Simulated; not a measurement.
# CHSi (doublet): from Hartree-Fock to the top rungs at scale of all distances = 1.000, 6-31G

Aim: climb from Hartree-Fock through coupled cluster and multireference methods for CHSi (doublet) at one geometry and basis, and see what each rung misses.

Method: 6-31G, core rule «outside noble gas», up to 6 orbitals frozen; program: unnamed code, Gaussian basis.

Plan: UHF; CCSD(T) on ROHF; CCSD(T) on UHF; BCCD(T) on ROHF; CISD; CCSDT(Q) on ROHF; CCSDT(Q) on UHF; CISDTQ; CCSDTQ on ROHF; CASSCF and MRCISD+Q, 3 electrons in 3 orbitals; CASSCF and NEVPT2, 3 electrons in 3 orbitals; CASSCF and MRCISD+Q, 9 electrons in 9 orbitals; CASSCF and NEVPT2, 9 electrons in 9 orbitals; Full CI.

12 further runs of the same task are left out: 2 for a known fault of the program, 9 that didn't finish, 1 set aside as unsound or not needed.

## Step 1: The geometry

The geometry derives from a PBE0/def2-TZVP stationary point (not a proven minimum). All distances are scaled together.

3 atoms, charge 0, spin multiplicity 2.

Atoms are counted from 1 here; the program's logs count them from 0.

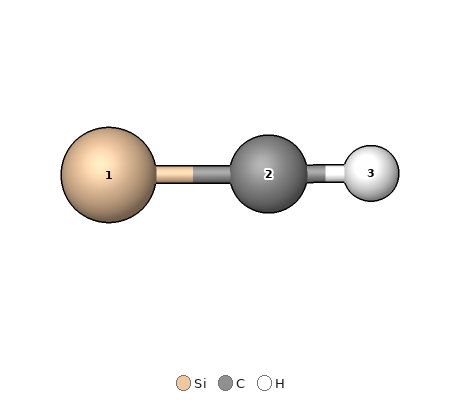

The geometry (silicon light orange, carbon grey, hydrogen white); atoms are numbered from 1 in the order of the file.

In the tables R marks a restricted open-shell determinant and U an unrestricted one; 'valence' is the active space of 9 electrons in 9 orbitals; 'pair' is the active space of 3 electrons in 3 orbitals; energies count from the table's Hartree-Fock row.

## Step 2: UHF

File in.yaml:

```yaml
crystal:
  periodic: [false, false, false]
  atoms:
    - {symbol: Si, position_ang: [0.000000, 0.000000, 1.481442]}
    - {symbol: C, position_ang: [0.000000, 0.000000, -0.201009]}
    - {symbol: H, position_ang: [0.000000, 0.000000, -1.280432]}
basis:
  gaussian: {orbitals: 6-31G}
magnetization: {spin_polarized: true, initial_magnetization: 1}
hamiltonian: {xc: hf}
output: {orbitals: {seedname: orbitals}}
```

On the command line:

```bash
> dft run in.yaml --threads 1 --pin off --events-out ev --progress --plain --max-ram 2393MiB
```

The program printed:

```text
Functional definition: HF
  name "HF"
  cite "Fock, Z. Phys. 61, 126 (1930) doi:10.1007/BF01340294"
  parent pbe
  exchange = exact_x
  correlation = 0
299 factors; integrals over basis functions are off by at most 2.4e-4 eV
mean field evaluation 1: about -8902.6117 eV, gradient 1.0e1 eV
mean field evaluation 2: about -8902.6140 eV, gradient 1.0e1 eV
mean field evaluation 4: about -8903.3659 eV, gradient 1.5e0 eV
mean field evaluation 8: about -8903.4167 eV, gradient 5.8e-1 eV
mean field evaluation 16: about -8903.6149 eV, gradient 6.7e-5 eV
mean field evaluation 32: about -8901.2136 eV, gradient 5.1e0 eV
mean field evaluation 64: about -8903.4298 eV, gradient 6.0e-1 eV
mean field -8903.61488503 eV, -327.2018119379 hartree, gradient 4.1e-5 eV, S^2 1.152875; 3 other end points of the search recorded, 0 dependent functions left out
reference -8903.61488503 eV, -327.2018119379 hartree; 11, 10 occupied and 13, 14 virtual orbitals, 299 factors
Total energy: -8903.61488503 eV, -327.2018119379 hartree
```

Run time: 0.27 s. Hardware: 1 thread of Arm Neoverse V1, shared host.

From the report: ⟨S²⟩ of the determinant 1.153 (pure doublet: 0.75).

## Step 3: CCSD(T) on ROHF

in.yaml: that of step 2 with these lines changed.

```diff
@@ -8,4 +8,3 @@
   gaussian: {orbitals: 6-31G}
-magnetization: {spin_polarized: true, initial_magnetization: 1}
-hamiltonian: {xc: hf}
-output: {orbitals: {seedname: orbitals}}
+magnetization: {spin_polarized: false, initial_magnetization: 1}
+correlation: {method: ccsd_t, electrons: outside_noble_gas}
```

Same command.

The program printed (excerpt; [...] marks lines left out):

```text
Functional definition: HF
  name "HF"
  cite "Fock, Z. Phys. 61, 126 (1930) doi:10.1007/BF01340294"
  parent pbe
[...]
299 factors; integrals over basis functions are off by at most 2.4e-4 eV
[...]
mean field -8903.35280914 eV, -327.1921808265 hartree, gradient 2.1e-6 eV, S^2 0.750000; 9 other end points of the search recorded, 0 dependent functions left out
[...]
determinant -8903.35280914 eV, -327.1921808265 hartree, with singles and doubles -8907.20764745 eV, -327.3338435214 hartree
determinant -8901.12171450 eV, -327.1101896110 hartree, with singles and doubles -8906.16423765 eV, -327.2954989188 hartree
determinant -8893.90157067 eV, -326.8448542190 hartree, with singles and doubles -8898.70339720 eV, -327.0213180892 hartree
6 core orbitals not correlated: weight in the atoms' cores, before any rotation towards them, 1.000 or more for the frozen orbitals, at most 0.000 for the correlated occupied ones
reference -8903.35280914 eV, -327.1921808265 hartree; 5, 4 occupied and 13, 14 virtual orbitals, 299 factors
second order -3.28776431 eV of doubles, -0.01789391 eV of singles
cycle   1  -3.85504847 eV  change   -2.1e-4 eV  update   1.6e-3
[...]
cycle   8  -3.85639190 eV  change    5.2e-6 eV  update   3.8e-6
perturbative correction -0.13871631 eV, -0.0050977303 hartree
Total energy: -8907.34791735 eV, -327.3389983452 hartree
```

Run time: 0.93 s. Hardware: 1 thread of Arm Neoverse V1, shared host.

From the report: correlation -3.9951 eV; T1 0.025; largest double amplitude 0.15.

## Step 4: CCSD(T) on UHF

in.yaml: that of step 3 with these lines changed.

```diff
@@ -8,3 +8,3 @@
   gaussian: {orbitals: 6-31G}
-magnetization: {spin_polarized: false, initial_magnetization: 1}
+magnetization: {spin_polarized: true, initial_magnetization: 1}
 correlation: {method: ccsd_t, electrons: outside_noble_gas}
```

The command is unchanged.

The program printed (excerpt; [...] marks lines left out):

```text
Functional definition: HF
  name "HF"
  cite "Fock, Z. Phys. 61, 126 (1930) doi:10.1007/BF01340294"
  parent pbe
[...]
299 factors; integrals over basis functions are off by at most 2.4e-4 eV
[...]
mean field -8903.61488503 eV, -327.2018119379 hartree, gradient 1.1e-6 eV, S^2 1.152865; 10 other end points of the search recorded, 0 dependent functions left out
determinant -8903.61488503 eV, -327.2018119379 hartree, with singles and doubles -8907.22354037 eV, -327.3344275757 hartree
determinant -8902.62443086 eV, -327.1654134186 hartree, with singles and doubles -8906.10754968 eV, -327.2934156743 hartree
determinant -8901.37356205 eV, -327.1194448375 hartree, with singles and doubles -8906.02545289 eV, -327.2903986727 hartree
determinant -8901.11942434 eV, -327.1101054489 hartree, with singles and doubles -8906.15710122 eV, -327.2952366596 hartree
determinant -8900.82163497 eV, -327.0991618915 hartree, with singles and doubles -8903.53254436 eV, -327.1987859741 hartree
6 core orbitals not correlated: weight in the atoms' cores, before any rotation towards them, 1.000 or more for the frozen orbitals, at most 0.000 for the correlated occupied ones
reference -8903.61488503 eV, -327.2018119379 hartree; 5, 4 occupied and 13, 14 virtual orbitals, 299 factors
second order -2.59903286 eV of doubles, -0.00000000 eV of singles
cycle   1  -3.60872682 eV  change   -7.1e-5 eV  update   3.6e-3
[...]
cycle  10  -3.61405438 eV  change   -5.3e-6 eV  update   2.1e-6
perturbative correction -0.11284193 eV, -0.0041468644 hartree
Total energy: -8907.34178134 eV, -327.3387728510 hartree
```

It took 1.6 s on 1 thread of Arm Neoverse V1, shared host.

From the report: ⟨S²⟩ of the determinant 1.153 (pure doublet: 0.75); correlation -3.7269 eV; T1 0.082; largest double amplitude 0.17.

## Step 5: BCCD(T) on ROHF

in.yaml: that of step 4 with these lines changed.

```diff
@@ -8,3 +8,3 @@
   gaussian: {orbitals: 6-31G}
-magnetization: {spin_polarized: true, initial_magnetization: 1}
-correlation: {method: ccsd_t, electrons: outside_noble_gas}
+magnetization: {spin_polarized: false, initial_magnetization: 1}
+correlation: {method: bccd_t, electrons: outside_noble_gas}
```

Same command.

The program printed (excerpt; [...] marks lines left out):

```text
Functional definition: HF
  name "HF"
  cite "Fock, Z. Phys. 61, 126 (1930) doi:10.1007/BF01340294"
  parent pbe
[...]
299 factors; integrals over basis functions are off by at most 2.4e-4 eV
[...]
mean field -8903.35280914 eV, -327.1921808265 hartree, gradient 2.1e-6 eV, S^2 0.750000; 9 other end points of the search recorded, 0 dependent functions left out
[...]
determinant -8903.35280914 eV, -327.1921808265 hartree, with singles and doubles -8907.20764745 eV, -327.3338435214 hartree
determinant -8901.12171450 eV, -327.1101896110 hartree, with singles and doubles -8906.16423765 eV, -327.2954989188 hartree
determinant -8893.90157067 eV, -326.8448542190 hartree, with singles and doubles -8898.70339720 eV, -327.0213180892 hartree
6 core orbitals not correlated: weight in the atoms' cores, before any rotation towards them, 1.000 or more for the frozen orbitals, at most 0.000 for the correlated occupied ones
reference -8903.35280914 eV, -327.1921808265 hartree; 5, 4 occupied and 13, 14 virtual orbitals, 299 factors
second order -3.28776431 eV of doubles, -0.01789391 eV of singles
cycle   1  -3.83671390 eV  change    1.8e-2 eV  update   1.3e-2
[...]
cycle  10  -3.84096475 eV  change    2.0e-6 eV  update   5.8e-6
perturbative correction -0.15181386 eV, -0.0055790565 hartree
Total energy: -8907.34558775 eV, -327.3389127342 hartree
```

Run time: 1.1 s. Hardware: 1 thread of Arm Neoverse V1, shared host.

From the report: correlation -3.9928 eV; largest double amplitude 0.15.

## Step 6: CISD

in.yaml: that of step 5 with these lines changed.

```diff
@@ -9,2 +9,2 @@
 magnetization: {spin_polarized: false, initial_magnetization: 1}
-correlation: {method: bccd_t, electrons: outside_noble_gas}
+correlation: {active_space: {ras: {orbitals: [4, 1, 13], electrons: 9, max_holes: 2, max_particles: 2}, fixed_orbitals: true}}
```

The command is unchanged.

The program printed:

```text
Functional definition: HF
  name "HF"
  cite "Fock, Z. Phys. 61, 126 (1930) doi:10.1007/BF01340294"
  parent pbe
  exchange = exact_x
  correlation = 0
299 factors; integrals over basis functions are off by at most 2.4e-4 eV
mean field evaluation 1: about -8902.6284 eV, gradient 1.3e1 eV
mean field evaluation 2: about -8902.6307 eV, gradient 1.3e1 eV
mean field evaluation 4: about -8903.3093 eV, gradient 2.5e0 eV
mean field evaluation 8: about -8903.3524 eV, gradient 9.7e-2 eV
mean field evaluation 16: about -8901.1218 eV, gradient 1.8e-3 eV
mean field evaluation 32: about -8903.3536 eV, gradient 3.8e-3 eV
mean field evaluation 64: about -8900.9823 eV, gradient 1.5e1 eV
mean field -8903.35280914 eV, -327.1921808265 hartree, gradient 2.1e-6 eV, S^2 0.750000; 9 other end points of the search recorded, 0 dependent functions left out
reference -8903.35280914 eV, -327.1921808265 hartree; 11, 10 occupied and 13, 14 virtual orbitals, 299 factors
state -8906.95257827 eV, -327.3244699021 hartree
Total energy: -8906.95257827 eV, -327.3244699021 hartree
```

Run time: 0.81 s. Hardware: 1 thread of Arm Neoverse V1, shared host.

From the report: 2,264 determinants.

## Step 7: CCSDT(Q) on ROHF

in.yaml: that of step 6 with these lines changed.

```diff
@@ -9,2 +9,2 @@
 magnetization: {spin_polarized: false, initial_magnetization: 1}
-correlation: {active_space: {ras: {orbitals: [4, 1, 13], electrons: 9, max_holes: 2, max_particles: 2}, fixed_orbitals: true}}
+correlation: {method: ccsdt_q, electrons: outside_noble_gas}
```

The command is unchanged.

The program printed (excerpt; [...] marks lines left out):

```text
Functional definition: HF
  name "HF"
  cite "Fock, Z. Phys. 61, 126 (1930) doi:10.1007/BF01340294"
  parent pbe
[...]
496 factors; integrals over basis functions are off by at most 5.3e-8 eV
[...]
mean field -8903.35286203 eV, -327.1921827705 hartree, gradient 2.1e-6 eV, S^2 0.750000; 9 other end points of the search recorded, 0 dependent functions left out
[...]
determinant -8903.35286203 eV, -327.1921827705 hartree, with singles and doubles -8907.20770768 eV, -327.3338457350 hartree
determinant -8901.12176489 eV, -327.1101914627 hartree, with singles and doubles -8906.16428703 eV, -327.2955007334 hartree
determinant -8893.90165230 eV, -326.8448572191 hartree, with singles and doubles -8898.70348506 eV, -327.0213213181 hartree
6 core orbitals not correlated: weight in the atoms' cores, before any rotation towards them, 1.000 or more for the frozen orbitals, at most 0.000 for the correlated occupied ones
reference -8903.35286203 eV, -327.1921827705 hartree; 5, 4 occupied and 13, 14 virtual orbitals, 496 factors
second order -3.28779981 eV of doubles, -0.01789359 eV of singles
cycle   1  -3.57484706 eV  change   -2.7e-1 eV  update   8.9e-2
[...]
cycle  18  -4.01956415 eV  change   -2.1e-7 eV  update   4.3e-7
perturbative correction -0.01680366 eV, -0.0006175230 hartree
Total energy: -8907.38922984 eV, -327.3405165513 hartree
```

It took 4.1 s on 1 thread of Arm Neoverse V1, shared host.

From the report: correlation -4.0364 eV; T1 0.023; largest double amplitude 0.16.

## Step 8: CCSDT(Q) on UHF

in.yaml: that of step 7 with these lines changed.

```diff
@@ -8,3 +8,3 @@
   gaussian: {orbitals: 6-31G}
-magnetization: {spin_polarized: false, initial_magnetization: 1}
+magnetization: {spin_polarized: true, initial_magnetization: 1}
 correlation: {method: ccsdt_q, electrons: outside_noble_gas}
```

Same command.

The program printed (excerpt; [...] marks lines left out):

```text
Functional definition: HF
  name "HF"
  cite "Fock, Z. Phys. 61, 126 (1930) doi:10.1007/BF01340294"
  parent pbe
[...]
496 factors; integrals over basis functions are off by at most 5.3e-8 eV
[...]
mean field -8903.61494046 eV, -327.2018139748 hartree, gradient 1.1e-6 eV, S^2 1.152870; 10 other end points of the search recorded, 0 dependent functions left out
determinant -8903.61494046 eV, -327.2018139748 hartree, with singles and doubles -8907.22359900 eV, -327.3344297304 hartree
determinant -8902.62448679 eV, -327.1654154738 hartree, with singles and doubles -8906.10760082 eV, -327.2934175535 hartree
determinant -8901.37361619 eV, -327.1194468274 hartree, with singles and doubles -8906.02550582 eV, -327.2904006180 hartree
determinant -8901.11947608 eV, -327.1101073504 hartree, with singles and doubles -8906.15714968 eV, -327.2952384405 hartree
determinant -8900.82172389 eV, -327.0991651594 hartree, with singles and doubles -8903.53264132 eV, -327.1987895372 hartree
6 core orbitals not correlated: weight in the atoms' cores, before any rotation towards them, 1.000 or more for the frozen orbitals, at most 0.000 for the correlated occupied ones
reference -8903.61494046 eV, -327.2018139748 hartree; 5, 4 occupied and 13, 14 virtual orbitals, 496 factors
second order -2.59905580 eV of doubles, -0.00000000 eV of singles
cycle   1  -2.97894046 eV  change   -3.8e-1 eV  update   9.9e-2
[...]
cycle  20  -3.75947237 eV  change   -3.1e-8 eV  update   2.9e-7
perturbative correction -0.01574066 eV, -0.0005784586 hartree
Total energy: -8907.39015348 eV, -327.3405504946 hartree
```

It took 4.8 s on 1 thread of Arm Neoverse V1, shared host.

From the report: ⟨S²⟩ of the determinant 1.153 (pure doublet: 0.75); correlation -3.7752 eV; T1 0.085; largest double amplitude 0.19.

## Step 9: CISDTQ

in.yaml: that of step 8 with these lines changed.

```diff
@@ -8,3 +8,3 @@
   gaussian: {orbitals: 6-31G}
-magnetization: {spin_polarized: true, initial_magnetization: 1}
-correlation: {method: ccsdt_q, electrons: outside_noble_gas}
+magnetization: {spin_polarized: false, initial_magnetization: 1}
+correlation: {active_space: {ras: {orbitals: [4, 1, 13], electrons: 9, max_holes: 4, max_particles: 4}, fixed_orbitals: true}}
```

The command is unchanged.

The program printed:

```text
Functional definition: HF
  name "HF"
  cite "Fock, Z. Phys. 61, 126 (1930) doi:10.1007/BF01340294"
  parent pbe
  exchange = exact_x
  correlation = 0
299 factors; integrals over basis functions are off by at most 2.4e-4 eV
mean field evaluation 1: about -8902.6284 eV, gradient 1.3e1 eV
mean field evaluation 2: about -8902.6307 eV, gradient 1.3e1 eV
mean field evaluation 4: about -8903.3093 eV, gradient 2.5e0 eV
mean field evaluation 8: about -8903.3524 eV, gradient 9.7e-2 eV
mean field evaluation 16: about -8901.1218 eV, gradient 1.8e-3 eV
mean field evaluation 32: about -8903.3536 eV, gradient 3.8e-3 eV
mean field evaluation 64: about -8900.9823 eV, gradient 1.5e1 eV
mean field -8903.35280914 eV, -327.1921808265 hartree, gradient 2.1e-6 eV, S^2 0.750000; 9 other end points of the search recorded, 0 dependent functions left out
reference -8903.35280914 eV, -327.1921808265 hartree; 11, 10 occupied and 13, 14 virtual orbitals, 299 factors
state -8907.36778123 eV, -327.3397283297 hartree
Total energy: -8907.36778123 eV, -327.3397283297 hartree
```

Run time: 7 s. Hardware: 1 thread of Arm Neoverse V1, shared host.

From the report: 257,642 determinants.

## Step 10: CCSDTQ on ROHF

in.yaml: that of step 9 with these lines changed.

```diff
@@ -9,2 +9,2 @@
 magnetization: {spin_polarized: false, initial_magnetization: 1}
-correlation: {active_space: {ras: {orbitals: [4, 1, 13], electrons: 9, max_holes: 4, max_particles: 4}, fixed_orbitals: true}}
+correlation: {method: ccsdtq, electrons: outside_noble_gas}
```

The command is unchanged.

The program printed (excerpt; [...] marks lines left out):

```text
Functional definition: HF
  name "HF"
  cite "Fock, Z. Phys. 61, 126 (1930) doi:10.1007/BF01340294"
  parent pbe
[...]
496 factors; integrals over basis functions are off by at most 5.3e-8 eV
[...]
mean field -8903.35286203 eV, -327.1921827705 hartree, gradient 2.1e-6 eV, S^2 0.750000; 9 other end points of the search recorded, 0 dependent functions left out
[...]
determinant -8903.35286203 eV, -327.1921827705 hartree, with singles and doubles -8907.20770768 eV, -327.3338457350 hartree
determinant -8901.12176489 eV, -327.1101914627 hartree, with singles and doubles -8906.16428703 eV, -327.2955007334 hartree
determinant -8893.90165230 eV, -326.8448572191 hartree, with singles and doubles -8898.70348506 eV, -327.0213213181 hartree
6 core orbitals not correlated: weight in the atoms' cores, before any rotation towards them, 1.000 or more for the frozen orbitals, at most 0.000 for the correlated occupied ones
reference -8903.35286203 eV, -327.1921827705 hartree; 5, 4 occupied and 13, 14 virtual orbitals, 496 factors
second order -3.28779981 eV of doubles, -0.01789359 eV of singles
cycle   1  -3.57484706 eV  change   -2.7e-1 eV  update   8.9e-2
[...]
cycle  19  -4.03644308 eV  change   -1.8e-7 eV  update   6.7e-7
Total energy: -8907.38930511 eV, -327.3405193175 hartree
```

It took 38 s on 1 thread of Arm Neoverse V1, shared host; peak memory 0.32 GiB.

From the report: correlation -4.0364 eV; T1 0.023; largest double amplitude 0.16.

## Step 11: CASSCF and MRCISD+Q, 3 electrons in 3 orbitals

in.yaml: that of step 10 with these lines changed.

```diff
@@ -9,2 +9,2 @@
 magnetization: {spin_polarized: false, initial_magnetization: 1}
-correlation: {method: ccsdtq, electrons: outside_noble_gas}
+correlation: {method: fic_mrcisd_q, electrons: outside_noble_gas, active_space: {window: {electrons: 3, orbitals: 3}}}
```

The command is unchanged.

The program printed (excerpt; [...] marks lines left out):

```text
Functional definition: HF
  name "HF"
  cite "Fock, Z. Phys. 61, 126 (1930) doi:10.1007/BF01340294"
  parent pbe
[...]
299 factors; integrals over basis functions are off by at most 2.4e-4 eV
[...]
mean field -8903.35280914 eV, -327.1921808265 hartree, gradient 2.1e-6 eV, S^2 0.750000; 9 other end points of the search recorded, 0 dependent functions left out
reference -8903.35280914 eV, -327.1921808265 hartree; 11, 10 occupied and 13, 14 virtual orbitals, 299 factors
state -8904.13290887 eV, -327.2208489629 hartree
contracted CI cycle   1: correlation 0.00000000 eV, 0.0000000000 hartree, residual 1.21e1 eV
contracted CI cycle   2: correlation -2.77881809 eV, -0.1021196812 hartree, residual 2.57e0 eV
contracted CI cycle   3: correlation -2.93186496 eV, -0.1077440500 hartree, residual 7.29e-1 eV
[...]
contracted CI cycle   4: correlation -3.36098214 eV, -0.1235138156 hartree, residual 2.64e-1 eV
contracted CI cycle   5: correlation -3.36310949 eV, -0.1235919941 hartree, residual 8.74e-2 eV
contracted CI cycle   6: correlation -3.36333248 eV, -0.1236001888 hartree, residual 2.62e-2 eV
contracted CI cycle   7: correlation -3.36335244 eV, -0.1236009225 hartree, residual 9.96e-3 eV
contracted CI cycle   8: correlation -3.36335603 eV, -0.1236010542 hartree, residual 4.94e-3 eV
contracted CI cycle   9: correlation -3.36335716 eV, -0.1236010959 hartree, residual 2.62e-3 eV
contracted CI cycle  10: correlation -3.36335740 eV, -0.1236011047 hartree, residual 9.63e-4 eV
contracted CI cycle  11: correlation -3.36335743 eV, -0.1236011057 hartree, residual 3.01e-4 eV
state -8903.62259385 eV, -327.2020952318 hartree; corrected -8907.30975612 eV, -327.3375959462 hartree
state -8904.13290887 eV, -327.2208489629 hartree; corrected -8907.31764195 eV, -327.3378857449 hartree
Total energy: -8907.31764195 eV, -327.3378857449 hartree
```

Wall time 1.2 s (1 thread of Arm Neoverse V1, shared host).

From the report: 5 determinants; active occupations 1.87, 1.00, 0.13.

## Step 12: CASSCF and NEVPT2, 3 electrons in 3 orbitals

in.yaml: that of step 11 with these lines changed.

```diff
@@ -9,2 +9,2 @@
 magnetization: {spin_polarized: false, initial_magnetization: 1}
-correlation: {method: fic_mrcisd_q, electrons: outside_noble_gas, active_space: {window: {electrons: 3, orbitals: 3}}}
+correlation: {method: sc_nevpt2, electrons: outside_noble_gas, active_space: {window: {electrons: 3, orbitals: 3}}}
```

The command is unchanged.

The program printed (excerpt; [...] marks lines left out):

```text
Functional definition: HF
  name "HF"
  cite "Fock, Z. Phys. 61, 126 (1930) doi:10.1007/BF01340294"
  parent pbe
[...]
299 factors; integrals over basis functions are off by at most 2.4e-4 eV
[...]
mean field -8903.35280914 eV, -327.1921808265 hartree, gradient 2.1e-6 eV, S^2 0.750000; 9 other end points of the search recorded, 0 dependent functions left out
reference -8903.35280914 eV, -327.1921808265 hartree; 11, 10 occupied and 13, 14 virtual orbitals, 299 factors
state -8904.13290887 eV, -327.2208489629 hartree
state -8904.13290887 eV, -327.2208489629 hartree; corrected -8906.67509425 eV, -327.3142725525 hartree
state -8903.62259385 eV, -327.2020952318 hartree
state -8903.62259385 eV, -327.2020952318 hartree; corrected -8906.74119622 eV, -327.3167017550 hartree
state -8903.62259385 eV, -327.2020952318 hartree; corrected -8906.74119622 eV, -327.3167017550 hartree
the orbitals are reached from a further start. From the first start the search ends at -8904.13290844 eV, -327.2208489470 hartree
WARN: the results are in doubt because another end's mean lies 0.510 eV lower, and its corrected mean 0.066 eV higher
Total energy: -8906.74119622 eV, -327.3167017550 hartree
In doubt: another end's mean lies 0.510 eV lower, and its corrected mean 0.066 eV higher
```

It took 0.78 s on 1 thread of Arm Neoverse V1, shared host.

From the report: 4 determinants; active occupations 1.97, 1.00, 0.03. The program marks this result as in doubt; its last lines say why.

[end of part 1 of 2]
